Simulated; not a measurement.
# V_O in ThSiO4 (I4_1/amd), charge +1

How does the lattice of ThSiO4 (I4_1/amd) respond to V_O at charge +1, and which states lie at the filling edge? The model is a cell of 96 host atoms with 1 O taken out.

Program: an electronic-structure code. Level of theory: plane-wave PAW DFT, PBEsol; relaxation and single points of a defect supercell at fixed charge in a uniform background. Results are calculated unless marked as measured.

**1. The starting structure**

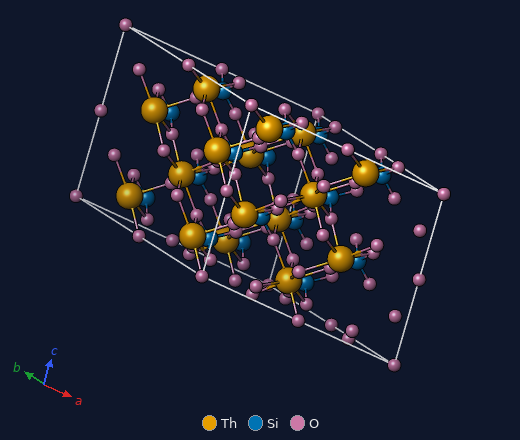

The starting structure, seen slightly off an axis (thorium orange, silicon blue, oxygen pink). Bonds to atoms that aren't drawn are left out. Some periodic images of atoms are drawn too.

The cell holds 95 atoms: 16 Th, 16 Si and 63 O. Its edges and angles: a = 11.891 Å, b = 11.891 Å, c = 11.891 Å, α = 106.3°, β = 106.3°, γ = 116.0°. It derives from ThSiO4 (space group I4_1/amd). Nearest the centre at fractional (0.583, 0.672, 0.589): Si87 at 1.64 Å, Th86 at 2.36 Å, Th85 at 2.45 Å, O56 at 2.53 Å, O9 at 2.76 Å, O72 at 2.76 Å, O94 at 2.82 Å, O79 at 3.06 Å. The cell carries charge +1.

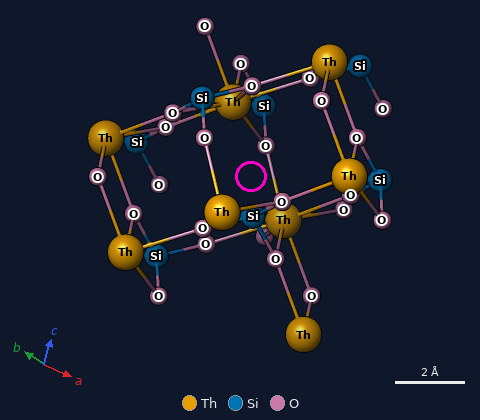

The atoms within 5 Å of the centre. A ring marks the centre wherever it is empty.

The host's dielectric constants go in as inputs: (3.70, 3.70, 3.93) for the electrons alone, (13.49, 13.49, 12.00) with the ions, computed on the host (DFPT, PBEsol).

The cell's shortest repeat is 11.9 Å.

Spin is on, and the cell's moment is fixed at 1 μB.

**2. Relaxation, PBEsol**

Each atom starts 0.05 Å or so off its site in a random direction: a symmetric start keeps its symmetry, and would miss off-centre moves and Jahn–Teller distortions. Forces are taken at the zone centre alone. The cell holds 1 electron fewer than the neutral one, with a uniform background that keeps it neutral on the whole. The electron count is odd, so at least one spin is unpaired; this run locks the moment at 1 μB.

qp1_M1.relax/input.yaml reads:

```yaml
crystal:
  lattice:
    - [-3.56516472, 3.56516472, 3.15100378]
    - [3.56516472, -3.56516472, 3.15100378]
    - [3.56516472, 3.56516472, -3.15100378]
  atoms:
    - { symbol: Th, position: [0.5, 0.5, 0.0] }
    - { symbol: Th, position: [0.25, 0.75, 0.5] }
    - { symbol: Si, position: [0.0, 0.0, 0.0] }
    - { symbol: Si, position: [0.75, 0.25, 0.5] }
    - { symbol: O, position: [0.166937, 0.344175, 0.177237] }
    - { symbol: O, position: [0.7397, 0.416937, 0.322763] }
    - { symbol: O, position: [0.094175, 0.416937, 0.677237] }
    - { symbol: O, position: [0.166937, 0.9897, 0.822763] }
    - { symbol: O, position: [0.655825, 0.833063, 0.822763] }
    - { symbol: O, position: [0.583063, 0.2603, 0.677237] }
    - { symbol: O, position: [0.583063, 0.905825, 0.322763] }
    - { symbol: O, position: [0.0103, 0.833063, 0.177237] }
  supercell: [2, 2, 2]
  defects: [{ vacancy: 88 }]
total_charge: 1
basis:
  ecutwfc: 420
  xc_grid: 2
hamiltonian:
  xc: pbesol
  pseudopotentials: { kind: paw, paw: { folder: soft_1 }, xc_functional: pbe }
kpoints:
  mp_grid: { grid: [1, 1, 1] }
magnetization:
  spin_polarized: true
  initial_magnetization: 1
  spin_locking: { lock_magnetization: hard }
scf:
  occupations: { method: fixed }
  max_iter: 100
output:
  forces: true
  charged_corrections:
    epsilon: [3.7, 3.7, 3.93]
    static_epsilon: [13.49, 13.49, 12.0]
    defect_position: [0.583469, 0.672088, 0.588619]
relax:
  f_tol: 0.02
  max_steps: 60
  random_displacement: { amplitude: 0.05, seed: 701 }
checkpoint:
  write: "../qp1_M1.relax.run"
  compress: false
  write_wavefunctions: true
  write_every: 100000
```

Run with:

```sh
> dft run input.yaml --threads 4 --pin off --max-ram 17899MiB --backend cpu --events-out ev --progress --plain --runs-dir out
```

Numbers of over 12 decimals in the logs are rounded to 6 here.

Output:

```text
[... repeated set-up lines and file paths are left out, and long positions are rounded to six places ...]
Engine: dft, aarch64-unknown-linux-gnu
Pseudopotentials: kind: paw
Pseudopotential: Th, paw, valence charge 12, recommended cutoff 420 eV (normal), soft_1/Th.paw
Pseudopotential: Si, paw, valence charge 4, recommended cutoff 420 eV (normal), soft_1/Si.paw
Pseudopotential: O, paw, valence charge 6, recommended cutoff 420 eV (normal), soft_1/O.paw
Functional definition: PBEsol
  exchange = pbesol_x
  correlation = pbesol_c
Crystal: 95 atoms, lattice volume = 1281.617 Å³
Basis set: ecut = 420 eV, 25017 PW (Γ), exchange–correlation on 160×160×160 points (8 copies of the dense FFT grid, shifted against one another)
Bands: 412, of which v1, the nominal top of the filled ones, is band 317 counted from 1 (316 counted from 0)
Symmetry: 1 space group operations
k-points: 1
Non-local potential: Th, projectors of the file, l = 0: 3, l = 1: 2, l = 2: 2, l = 3: 3
Non-local potential: Si, projectors of the file, l = 0: 2, l = 1: 2, l = 2: 1
Non-local potential: O, projectors of the file, l = 0: 2, l = 1: 2, l = 2: 1
PAW form: soft (Blöchl's): semilocal exchange-correlation on the pseudo side does not see the compensation charge
PAW frozen core: Th, regenerated for the run's functional, and the local potential with it (the file was generated under x = pbe(κ = 0.804, μ = 0.219515), c = pbe(β = 0.066725))
PAW frozen core: Si, regenerated for the run's functional, and the local potential with it (the file was generated under x = pbe(κ = 0.804, μ = 0.219515), c = pbe(β = 0.066725))
PAW frozen core: O, regenerated for the run's functional, and the local potential with it (the file was generated under x = pbe(κ = 0.804, μ = 0.219515), c = pbe(β = 0.066725))
PAW one-centre angular grid: Th, 590 points (default); XC on 64 Gauss nodes
PAW one-centre angular grid: Si, 110 points (default); XC on 64 Gauss nodes
PAW one-centre angular grid: O, 110 points (default); XC on 64 Gauss nodes
Initial density: superposition of atomic densities (chi_scale 0.1, normalization cell, long waves kept (reshape's long-wave potential 0.18 eV rms))
Starting moments: Σ|m| = 1 μB on 95 of 95 sites
Initial wavefunctions: pseudopotential atomic-orbital guess
Functional: x = pbesol(κ = 0.804, μ = 0.123457), c = pbesol(β = 0.046)
SCF iter   1: F=—  HF=-254457.590476 eV  |F-HF|=—  |Δ(HF+E_count)|=         —  Δρ=3.40e-2 (↑3.33e-2 ↓3.40e-2)  dr2=9.56e1  dr2_m=8.58e-2  M=1.000 μB ∫|m|=1.070 μB  β_m=0.30  ethr=3.10e-3  ⟨swp⟩=4.0  Hψ=2640  notcnv=0  defer=184
preconditioner: auto → Resta (q_TF=auto, 2.426 Å⁻¹)  ε∞=5.6  [insulator: Δε(μ)=1.331 eV  Ē_g=11.895 eV  n_scr=312 (ndim 8)  ℏωp=25.4 eV  f_vac=0.000  ε∞_Penn≈5.6]
spin=Collinear: Resta preconditioning applied to the charge; magnetization (m = ρ↑ − ρ↓) channel mixes plain (no charge-response kernel on spin).
SCF iter   2: F=—  HF=-254443.128377 eV  |F-HF|=—  |Δ(HF+E_count)|=    1.45e1  Δρ=2.32e-2 (↑2.28e-2 ↓2.32e-2)  dr2=4.54e1  dr2_m=5.51e-2  M=1.000 μB ∫|m|=1.056 μB  β_m=0.59  ethr=3.10e-3  ⟨swp⟩=3.5  Hψ=1243  notcnv=0  defer=186
SCF iter   3: F=—  HF=-254431.448219 eV  |F-HF|=—  |Δ(HF+E_count)|=    1.17e1  Δρ=5.92e-3 (↑5.88e-3 ↓5.92e-3)  dr2=2.50e0  dr2_m=3.18e-3  M=1.000 μB ∫|m|=1.074 μB  β_m=0.62  ethr=3.10e-3  ⟨swp⟩=7.5  Hψ=1210  notcnv=0  defer=186
SCF iter   4: F=—  HF=-254431.196955 eV  |F-HF|=—  |Δ(HF+E_count)|=   2.51e-1  Δρ=2.71e-3 (↑2.71e-3 ↓2.66e-3)  dr2=3.80e-1  dr2_m=2.09e-4  M=1.000 μB ∫|m|=1.049 μB  β_m=0.78  ethr=3.94e-4  ⟨swp⟩=3.5  Hψ=1310  notcnv=0  defer=187
SCF iter   5: F=—  HF=-254431.258884 eV  |F-HF|=—  |Δ(HF+E_count)|=   6.19e-2  Δρ=6.96e-4 (↑6.96e-4 ↓6.93e-4)  dr2=3.49e-2  dr2_m=3.37e-5  M=1.000 μB ∫|m|=1.045 μB  β_m=0.87  ethr=6.00e-5  ⟨swp⟩=3.0  Hψ=1127  notcnv=0  defer=187
SCF iter   6: F=—  HF=-254431.275663 eV  |F-HF|=—  |Δ(HF+E_count)|=   1.68e-2  Δρ=3.53e-4 (↑3.51e-4 ↓3.53e-4)  dr2=5.33e-3  dr2_m=9.95e-6  M=1.000 μB ∫|m|=1.045 μB  β_m=0.85  ethr=5.52e-6  ⟨swp⟩=3.5  Hψ=1530  notcnv=0  defer=187
SCF iter   7: F=—  HF=-254431.279212 eV  |F-HF|=—  |Δ(HF+E_count)|=   3.55e-3  Δρ=2.19e-4 (↑2.15e-4 ↓2.19e-4)  dr2=1.93e-3  dr2_m=3.88e-6  M=1.000 μB ∫|m|=1.044 μB  β_m=0.73  ethr=8.43e-7  ⟨swp⟩=3.0  Hψ=1431  notcnv=0  defer=187
SCF iter   8: F=—  HF=-254431.279142 eV  |F-HF|=—  |Δ(HF+E_count)|=   7.07e-5  Δρ=3.97e-5 (↑3.97e-5 ↓3.84e-5)  dr2=8.32e-5  dr2_m=4.20e-7  M=1.000 μB ∫|m|=1.044 μB  β_m=0.87  ethr=3.05e-7  ⟨swp⟩=2.0  Hψ=1230  notcnv=0  defer=187
SCF iter   9: F=—  HF=-254431.279216 eV  |F-HF|=—  |Δ(HF+E_count)|=   7.48e-5  Δρ=2.64e-5 (↑2.53e-5 ↓2.64e-5)  dr2=2.77e-5  dr2_m=2.29e-8  M=1.000 μB ∫|m|=1.044 μB  β_m=0.76  ethr=1.31e-8  ⟨swp⟩=2.0  Hψ=1245  notcnv=0  defer=187
SCF iter  10: F=-254431.279218 eV  HF=-254431.279217 eV  |F-HF|=9.06e-7  |Δ(HF+E_count)|=   1.02e-6  Δρ=7.24e-6 (↑7.14e-6 ↓7.24e-6)  dr2=2.49e-6  dr2_m=7.14e-9  M=1.000 μB ∫|m|=1.044 μB  ethr=1.58e-9  ⟨swp⟩=4.5  Hψ=2442  notcnv=0
SCF 1 converged in 10 iterations: F = -254431.279218 eV  dr2 = 2.49e-6
  greatest PAW one-centre occupation: 0.981 electrons in one spin orbital (limit 2), on the Th atom at site 61 (counted from 0), in its partial waves of l = 0
relax step   1: F+E_penalty+E_count = -254431.27921826 eV  Δ(F+E_penalty+E_count) = +0.000e0 eV  max|allowed force component| = 3.316e0 eV/Å  Δτ_max = 0.0000 Å  (10 SCF iters, dr2 threshold 1.00e-5 eV, accepted)
[... the SCF cycles and remarks between the steps are left out from here to the last step ...]
relax step   2: F+E_penalty+E_count = -254433.06239158 eV  Δ(F+E_penalty+E_count) = -1.783e0 eV  max|allowed force component| = 1.853e0 eV/Å  Δτ_max = 0.1987 Å  (7 SCF iters, dr2 threshold 1.00e-4 eV, accepted)
relax step   3: F+E_penalty+E_count = -254434.15406225 eV  Δ(F+E_penalty+E_count) = -1.092e0 eV  max|allowed force component| = 1.955e-1 eV/Å  Δτ_max = 0.0757 Å  (6 SCF iters, dr2 threshold 1.00e-4 eV, accepted)
relax step   4: F+E_penalty+E_count = -254434.16591830 eV  Δ(F+E_penalty+E_count) = -1.186e-2 eV  max|allowed force component| = 5.801e-2 eV/Å  Δτ_max = 0.0180 Å  (6 SCF iters, dr2 threshold 2.39e-6 eV, accepted)
SCF iter   1: F=—  HF=-254434.165468 eV  |F-HF|=—  |Δ(HF+E_count)|=         —  Δρ=3.35e-4 (↑3.32e-4 ↓3.35e-4)  dr2=3.07e-3  dr2_m=1.84e-5  M=1.000 μB ∫|m|=1.035 μB  β_m=0.30  ethr=6.61e-6  ⟨swp⟩=6.0  Hψ=1630  notcnv=0  defer=187
SCF iter   2: F=—  HF=-254434.165230 eV  |F-HF|=—  |Δ(HF+E_count)|=   2.38e-4  Δρ=2.45e-4 (↑2.43e-4 ↓2.45e-4)  dr2=1.65e-3  dr2_m=9.67e-6  M=1.000 μB ∫|m|=1.035 μB  β_m=0.65  ethr=4.85e-7  ⟨swp⟩=2.0  Hψ=1042  notcnv=0  defer=187
SCF iter   3: F=—  HF=-254434.165050 eV  |F-HF|=—  |Δ(HF+E_count)|=   1.80e-4  Δρ=7.57e-5 (↑7.57e-5 ↓7.56e-5)  dr2=2.29e-4  dr2_m=5.69e-8  M=1.000 μB ∫|m|=1.035 μB  β_m=0.55  ethr=2.61e-7  ⟨swp⟩=2.0  Hψ=1154  notcnv=0  defer=185
SCF iter   4: F=—  HF=-254434.164992 eV  |F-HF|=—  |Δ(HF+E_count)|=   5.79e-5  Δρ=1.89e-5 (↑1.86e-5 ↓1.89e-5)  dr2=1.26e-5  dr2_m=3.72e-8  M=1.000 μB ∫|m|=1.035 μB  β_m=0.77  ethr=3.61e-8  ⟨swp⟩=2.0  Hψ=1167  notcnv=0  defer=180
SCF iter   5: F=—  HF=-254434.166966 eV  |F-HF|=—  |Δ(HF+E_count)|=   1.97e-3  Δρ=5.00e-6 (↑4.94e-6 ↓5.00e-6)  dr2=1.32e-6  dr2_m=2.71e-9  M=1.000 μB ∫|m|=1.035 μB  β_m=0.83  ethr=2.00e-9  ⟨swp⟩=2.0  Hψ=1153  notcnv=0  defer=178
SCF iter   6: F=—  HF=-254434.166966 eV  |F-HF|=—  |Δ(HF+E_count)|=   4.06e-7  Δρ=2.20e-6 (↑2.13e-6 ↓2.20e-6)  dr2=1.89e-7  dr2_m=5.23e-10  M=1.000 μB ∫|m|=1.035 μB  β_m=0.90  ethr=2.08e-10  ⟨swp⟩=2.0  Hψ=1151  notcnv=0  defer=178
SCF iter   7: F=—  HF=-254434.166966 eV  |F-HF|=—  |Δ(HF+E_count)|=   4.69e-8  Δρ=1.69e-6 (↑1.66e-6 ↓1.69e-6)  dr2=1.10e-7  dr2_m=1.39e-10  M=1.000 μB ∫|m|=1.035 μB  β_m=0.74  ethr=1.58e-11  ⟨swp⟩=4.0  Hψ=2466  notcnv=0
SCF iter   8: F=-254434.166966 eV  HF=-254434.166966 eV  |F-HF|=1.48e-9  |Δ(HF+E_count)|=   1.82e-8  Δρ=2.20e-7 (↑2.20e-7 ↓2.11e-7)  dr2=1.93e-9  dr2_m=1.40e-11  M=1.000 μB ∫|m|=1.035 μB  ethr=1.58e-11  ⟨swp⟩=4.0  Hψ=2305  notcnv=0
SCF 5 converged in 8 iterations: F = -254434.166966 eV  dr2 = 1.93e-9
relax step   5: F+E_penalty+E_count = -254434.16696638 eV  Δ(F+E_penalty+E_count) = -1.048e-3 eV  max|allowed force component| = 1.794e-2 eV/Å  Δτ_max = 0.0112 Å  (8 SCF iters, accepted)
NSCF: frozen V_eff on 1 k-points
the band table was solved once a step of the walk had ended and its energy, with any forces and stress, was formed, with the checks that follow a solve (3845 applications of the Hamiltonian). They found nothing against the state; [...]
SCF converged after 8 iterations
Stability checked in part: among states of this total moment the steps that led to this state did not find it unstable. No probe was made; neither looks for a lower state of another moment (fixed_total_moment; see scf.lower_state_search)
Magnetization: 1.0000 μB (317.0000 up, 316.0000 down)
Absolute magnetization: 1.0380 μB (∫|ρ↑−ρ↓|, with the PAW one-centre terms)
Spin contamination: 0.0019 ħ² per cell (⟨S²⟩ above its minimum at these occupations)
Per-site moments (μB) at R_I (Å): [(3.0092501557774323e-5, 0.974373), (0.00181629, 0.969186), (2.314903956307359e-6, 0.678159), [... 92 left out ...]
Free energy (F): -254434.166966 eV
Harris-Foulkes:  -254434.166966 eV  (|F-HF|=1.48e-9)
Internal energy: -254434.166966 eV  (E = F + TS)
E sigma→0 (E₀):  -254434.166966 eV
Fermi energy:    8.960507 (↑ 8.960507, ↓ 7.607652) eV
--- Per-component energies (eV) ---
  E_band       = -845.115444
  E_kinetic    = 14997.734256
  E_local      = -30657.683287  (includes V_loc(G=0)·N_el)
  E_nonlocal   = 6062.041260
  E_hartree    = 10849.078512
  E_xc         = -14893.373628
  E_vxc        = -9401.268640  (∫ρ·V_xc dr)
  E_paw        = -204627.982890  (= ΣΔE_a)
  E_vpaw       = -3544.145551  (= ΣTr[D̂ρ^β])
  E_aug_tail   = 0.049458  (compensation charges beyond the density's cutoff)
  E_ewald      = -36168.952466
  E_core_change = 4.921818  (= ΣΔE_core)
  E_smearing   = -0.000000  (= −TS)
  E_closure    = 0.000000  (closes the sum)
  E_deformation_potential = 17.448638  (in the stress; not in F)
  Σ components = -254434.166966   (vs F -254434.166966, Δ=0.00e0)
--- Forces (eV/Å), atoms counted from 1 ---
  atom   1  Th     0.00052834     0.00074260    -0.00071148
  atom   2  Th    -0.00084495     0.00337671     0.00177174
  [... 6 atoms left out ...]
  atom   9  O     -0.01260497    -0.00758764    -0.01538015
  [... 32 atoms left out ...]
  atom  42  O      0.00732279    -0.00387565    -0.00451164
  [... 13 atoms left out ...]
  atom  56  O     -0.01793957     0.00041630    -0.00099909
  [... 15 atoms left out ...]
  atom  72  O     -0.01325012     0.00815406    -0.01622138
  [... 6 atoms left out ...]
  atom  79  O     -0.00416446    -0.00668495     0.00305556
  [... 5 atoms left out ...]
  atom  85  Th    -0.00782620    -0.00127590    -0.00321393
  atom  86  Th     0.01199474    -0.00016177     0.00897450
  atom  87  Si    -0.00019904    -0.00100001     0.01562045
  [... 2 atoms left out ...]
  atom  90  O      0.00809243     0.00385610    -0.00426866
  [... 3 atoms left out ...]
  atom  94  O      0.00558520     0.00051867     0.01176614
  [... 1 atom left out ...]
  max |Σ_I F_I| component: 3.05e-5 eV/Å
--- Charged-cell corrections in eV (Makov–Payne, q = +1.000 e, ε = [13.490, 13.490, 12.000]) ---
  F (periodic)     = -254434.166966  (uncorrected; the corrections below are reported, never added to it)
  E_corr1          = +0.147555  (monopole, q²α_M/2ε̄L, of the cell on which ε is isotropic)
  F Makov-Payne    = -254434.019411  (F + E_corr1; no measured alignment; for a localised charge, not one spread in a band: unchecked)
  no potential alignment in this run, which stands beside a crystal: run the host's input off dft write-host-input, and read the two finished runs by dft place-levels (neither reads a slab, a wire or a sheet, whose cell leaves a vacuum)
--- Band table (eV) ---
  k-point 0 ↑: bands = ["-29.2126", "-29.1015", "-29.0139", "-28.9732", [... 404 left out ...] "13.7012", "13.7098", "13.7294", "13.7349"]
  k-point 0 ↓: bands = ["-29.1975", "-29.0846", "-29.0089", "-28.9730", [... 404 left out ...] "13.7120", "13.7158", "13.7320", "13.7407"]
--- Relaxed structure (5 steps of the walk, 5 accepted, 0 SCFs on fresh bases) ---
  F+E_penalty+E_count = -254434.16696638 eV   max|allowed force component| = 1.794e-2 eV/Å
  atoms:
    - { symbol: Th, position: [0.249440, 0.250760, 0.000397] }
    - { symbol: Th, position: [0.122948, 0.375268, 0.249183] }
    [... 6 atoms left out ...]
    - { symbol: O, position: [0.327164, 0.416639, 0.410451] }
    [... 32 atoms left out ...]
    - { symbol: O, position: [0.373098, 0.706569, 0.657721] }
    [... 13 atoms left out ...]
    - { symbol: O, position: [0.587229, 0.503268, 0.415469] }
    [... 15 atoms left out ...]
    - { symbol: O, position: [0.505637, 0.416674, 0.588939] }
    [... 6 atoms left out ...]
    - { symbol: O, position: [0.547579, 0.710507, 0.344847] }
    [... 5 atoms left out ...]
    - { symbol: Th, position: [0.755919, 0.753125, 0.496659] }
    - { symbol: Th, position: [0.625412, 0.882744, 0.756766] }
    - { symbol: Si, position: [0.496646, 0.493659, 0.496449] }
    [... 2 atoms left out ...]
    - { symbol: O, position: [0.548283, 0.706520, 0.832855] }
    [... 3 atoms left out ...]
    - { symbol: O, position: [0.785763, 0.946893, 0.660522] }
    [... 1 atom left out ...]
```

Elapsed: 2.4 min, on 4 threads of Arm Neoverse V1, shared host; peak memory 3.1 GiB; 9.3 min of CPU time.

The steps of the relaxation:

| step | energy less that of the first step (eV) | largest force component (eV/Å) |
| --- | --- | --- |
| 1 | 0.0000 | 3.3163 |
| 2 | -1.7832 | 1.8527 |
| 3 | -2.8748 | 0.1955 |
| 4 | -2.8867 | 0.0580 |
| 5 | -2.8877 | 0.0179 |

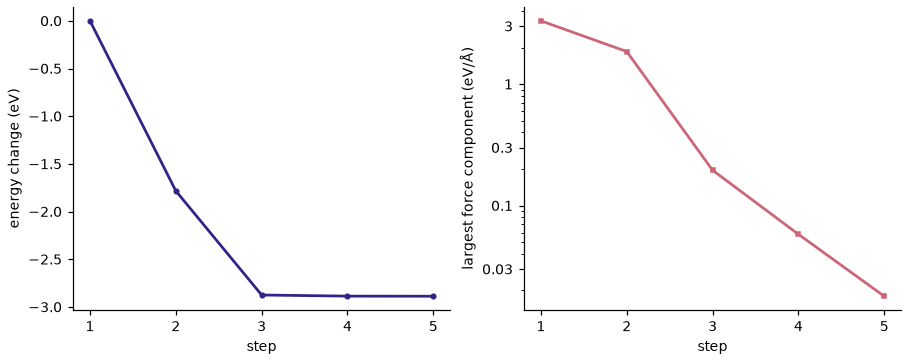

Energy and largest force along the relaxation.

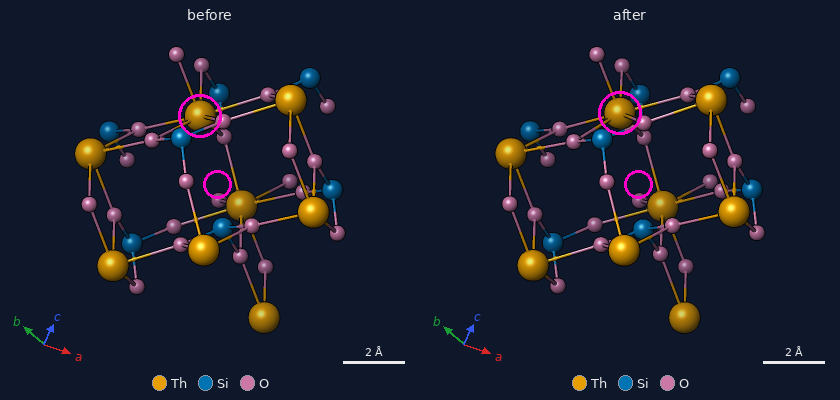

Before and after: the atoms that start within 5 Å of the centre. Th86, which moves most, is ringed if it is among them. A ring with no atom in it marks the empty centre.

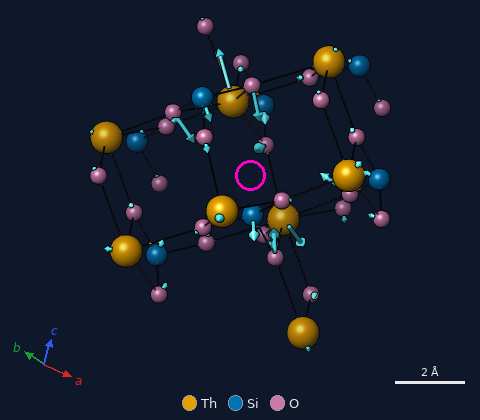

Displacements in the relaxation from the typed sites near the centre, exaggerated, the mean shift taken out; the longest in the cell stands for 0.10 Å. A ring marks the centre wherever it is empty.

The atoms that moved most (Å, from the sites as typed, ahead of the random displacement, the mean shift of all atoms taken out):

| atom | dx | dy | dz | length |
| --- | --- | --- | --- | --- |
| Th86 | 0.098 | 0.000 | 0.007 | 0.098 |
| Th85 | -0.046 | 0.000 | 0.077 | 0.090 |
| O56 | 0.060 | 0.000 | 0.050 | 0.078 |
| O90 | -0.066 | -0.015 | 0.030 | 0.074 |
| O42 | -0.065 | 0.015 | 0.030 | 0.073 |
| O94 | -0.010 | 0.000 | -0.070 | 0.071 |
| O89 | 0.053 | -0.037 | -0.025 | 0.070 |
| O79 | 0.053 | 0.037 | -0.025 | 0.069 |

The largest force component ends at 0.0179 eV/Å, within the tolerance of 0.02 eV/Å. The energy fell by 2.89 eV, counted from the randomly displaced start.

Neighbours of the ideal centre at the end:

| atom | distance (Å) |
| --- | --- |
| Si87 | 1.705 |
| Th86 | 2.460 |
| O56 | 2.466 |
| Th85 | 2.539 |
| O94 | 2.753 |
| O72 | 2.761 |
| O9 | 2.765 |
| O90 | 2.990 |
| O42 | 2.994 |
| O89 | 2.996 |
| O79 | 3.002 |

(Part 1 of 2 ends here.)

[Logs are printed without paths, hosts, clocks, repeated set-up lines and the standing remarks that a program may print on its own settings, such as how far it seeks lower states.]

[Hosts, paths, dates, database ids (printed as entryN), source tags and the programs' standing remarks are cut or masked in the printed files.]

[A defect's name tells the site on which it was built; relaxed atoms can leave that site.]

[For some hosts the program warned that the k-mesh of the response run may be too coarse for force constants and the static dielectric constant; such warnings are not shown here.]
